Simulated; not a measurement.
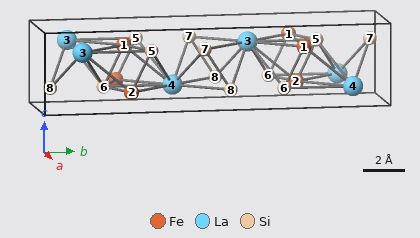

Figure 1. The structure (ball-and-stick view of the cell 2 times as large as that of the calculation, set on its symmetry axes, seen slightly off an axis; atoms are numbered from 1 in the order of the input). An atom can appear more than once, as a periodic image.

## Single-point calculation of LaFeSi2 (part 1 of 2)

The run: single-point calculation of LaFeSi2 (Cmcm, 8 atoms in the cell). Method and program: DFT PBEsol, scalar-relativistic, plane waves, PAW, spin-polarised.

The structure derives from a Materials Project entry. Figures and captions count atoms from 1; the log counts them from 0 in places.

**The input**
```yaml
crystal:
  lattice:
    - [2.08863552, -8.58657013, 0.0]
    - [2.08863552, 8.58657013, 0.0]
    - [0.0, 0.0, 4.05504442]
  atoms:
    - { symbol: Fe, position: [0.2501807, 0.7498193, 0.75], spin: 2.5 }
    - { symbol: Fe, position: [0.7498193, 0.2501807, 0.25], spin: 2.5 }
    - { symbol: La, position: [0.89142699, 0.10857301, 0.75] }
    - { symbol: La, position: [0.10857301, 0.89142699, 0.25] }
    - { symbol: Si, position: [0.6918853, 0.3081147, 0.75] }
    - { symbol: Si, position: [0.3081147, 0.6918853, 0.25] }
    - { symbol: Si, position: [0.53756781, 0.46243219, 0.75] }
    - { symbol: Si, position: [0.46243219, 0.53756781, 0.25] }
basis:
  ecutwfc: 420
kpoints:
  mp_grid: { grid: [4, 4, 4] }
hamiltonian:
  xc: pbesol
scf:
  occupations: { method: gaussian, width: 0.1 }
  lower_state_search: "off"
output:
  forces: true
  stress: true
  eigenvalues: true
  populations: true
magnetization:
  spin_polarized: true
```

Run as:
```bash
dft run input.yaml --threads 8 --pin off --max-ram 14336MiB --backend cpu --events-out ev --progress --plain --runs-dir out
```

**Output**
```
basis.fft_grid_basis auto: the FFT boxes are laid along the combinations [[1, 1, 0], [0, 1, 0], [0, 0, 1]] of the cell's own vectors, 4.177, 8.837 and 4.055 Å long. The dense box has 30×60×30 points. Along the cell's own vectors, as sized, it would have 60×60×30, 2.00 times as many. Of the 8 symmetry operations that the crystal satisfies within crystal.symmetry.tolerance (time reversal apart; of a slab, those that keep its plane) the dense box along the cell's own vectors carries 8, and the one as laid loses 4 of those. basis.fft_grid_basis: typed keeps the cell's own vectors: state it where this run's energies or levels are differenced outside the engine with another run's, or held beside a run that keeps those vectors.
La: projections on atomic orbitals take those of the free atom [Kr 4d10] 4f0 5s2 5p6 5d1 6s2, of charge +0.00 (hamiltonian.pseudopotentials.projection_atoms); the dataset's partial waves leave at most 1.9e-5 of an orbital's norm unspanned inside its sphere
Engine: dft, aarch64-unknown-linux-gnu
Pseudopotentials: kind: paw
Pseudopotential: Fe, paw, valence charge 16, recommended cutoff 420 eV (normal), Fe.paw
Pseudopotential: La, paw, valence charge 11, recommended cutoff 420 eV (normal), La.paw
Pseudopotential: Si, paw, valence charge 4, recommended cutoff 420 eV (normal), Si.paw
Functional definition: PBEsol
  exchange = pbesol_x
  correlation = pbesol_c
Crystal: 8 atoms, lattice volume = 145.448 Å³
Basis set: ecut = 420 eV, 2827 PW (Γ), FFT grids on a1+a2, a2, a3, exchange–correlation on 60×120×60 points (8 copies of the dense FFT grid, shifted against one another)
Bands: 46, of which v1, the nominal top of the filled ones, is band 35 counted from 1 (34 counted from 0)
Symmetry: 8 space group operations
Space group: Cmcm (ITA 63), of the structure as read, at distance tolerance 5.3e-5 Å
Magnetic group: BNS 63.457 (UNI 555), of the structure as read, at distance tolerance 5.3e-5 Å
k-points: 21 of 64
Non-local potential: Fe, projectors of the file, l = 0: 3, l = 1: 2, l = 2: 3, l = 3: 1
Non-local potential: La, projectors of the file, l = 0: 3, l = 1: 2, l = 2: 2, l = 3: 3
Non-local potential: Si, projectors of the file, l = 0: 2, l = 1: 2, l = 2: 2
PAW form: soft (Blöchl's): semilocal exchange-correlation on the pseudo side does not see the compensation charge
PAW frozen core: Fe, regenerated for the run's functional, and the local potential with it (the file was generated under x = pbe(κ = 0.804, μ = 0.2195149727645171), c = pbe(β = 0.06672455060314922))
PAW frozen core: La, regenerated for the run's functional, and the local potential with it (the file was generated under x = pbe(κ = 0.804, μ = 0.2195149727645171), c = pbe(β = 0.06672455060314922))
PAW frozen core: Si, regenerated for the run's functional, and the local potential with it (the file was generated under x = pbe(κ = 0.804, μ = 0.2195149727645171), c = pbe(β = 0.06672455060314922))
PAW one-centre angular grid: Fe, 590 points (default); XC on 64 Gauss nodes
PAW one-centre angular grid: La, 590 points (default); XC on 64 Gauss nodes
PAW one-centre angular grid: Si, 110 points (default); XC on 64 Gauss nodes
Initial density: superposition of atomic densities (chi_scale 0.1, normalization cell, long waves kept (reshape's long-wave potential 0.21 eV rms))
Starting moments: Σ|m| = 5 μB on 2 of 8 sites
Initial wavefunctions: pseudopotential atomic-orbital guess
Functional: x = pbesol(κ = 0.804, μ = 0.12345679012345678), c = pbesol(β = 0.046)
```

Time and hardware: the PBEsol single point behind this (8 atoms in its input) needed 11 s on 8 threads of Arm Neoverse V1, with a peak memory of 0.87 GiB. The host was shared, and the program was a development build.
